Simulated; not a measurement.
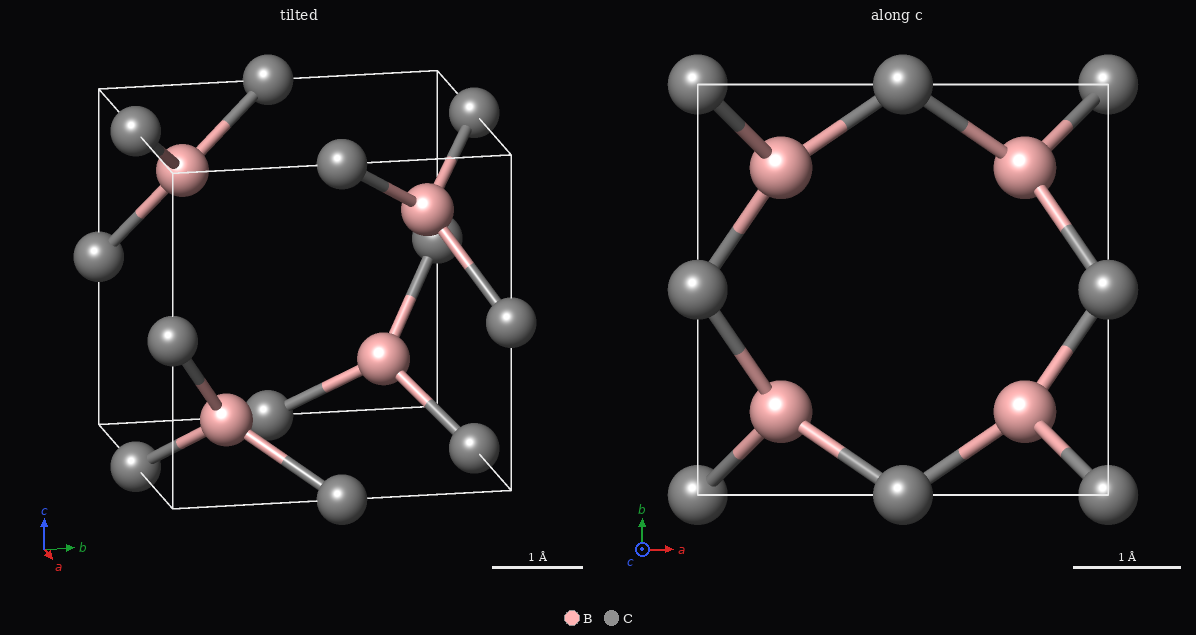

Figure: ball-and-stick view slightly off an axis and along the c axis. Atoms at the boundary of the conventional unit cell (the box) are drawn once for each face, edge or corner they touch. Cell: a = 3.85 Å, b = 3.85 Å, c = 3.85 Å, α = 90.00°, β = 90.00°, γ = 90.00°.

The initial geometry was a structure type filled with these elements by a generator (whether the compound takes this form wasn't checked). Earlier steps of the study may have refined or changed the cell and positions. A calculation with the program used it as input.

Caption:

Answer. The formula is B4C3. It belongs to space group P-43m (No. 215) and has a primitive cubic lattice. Counting shared atoms by their share gives 4 B, 3 C, or 7 atoms. B is coordinated by three C in a trigonal planar arrangement at about 1.6 Å. The coordination shell of C holds four B at about 1.6 Å. The bonds build a three-dimensional framework.

Computational set-up: unnamed code, DFT PBE, scalar-relativistic, plane waves, PAW, wavefunction cutoff 420 eV, a 10×10×10 mesh of k-points, Gaussian smearing of 0.1 eV, no spin polarisation.

Does it come out as a metal, or with a gap?

Answer. A metal: bands cross the Fermi level.

Predict the Bader charges.

Answer. B +1.77 e; C -2.35 e.

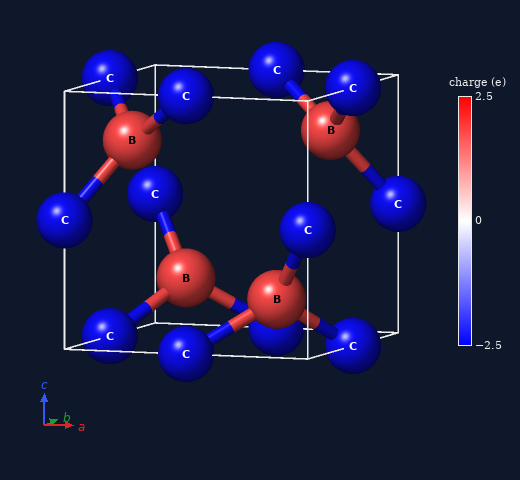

The atoms coloured by those charges. The run's cell of 7 atoms is drawn.

Is this the optimised geometry for these settings?

Answer. Yes. All forces vanish to within 0.01 eV/Å. The pressure is 0.0 GPa, close to zero.

Time and hardware: the PBE single point behind this (7 atoms in its input) took 1.8 min of wall time on one thread of Arm Neoverse V1, with a peak memory of 0.37 GiB. The command was `dft run input.yaml --threads 1 --pin off --max-ram 2560MiB --backend cpu --events-out ev --progress --plain --runs-dir out`. The host was shared with other jobs. The program was a development build.
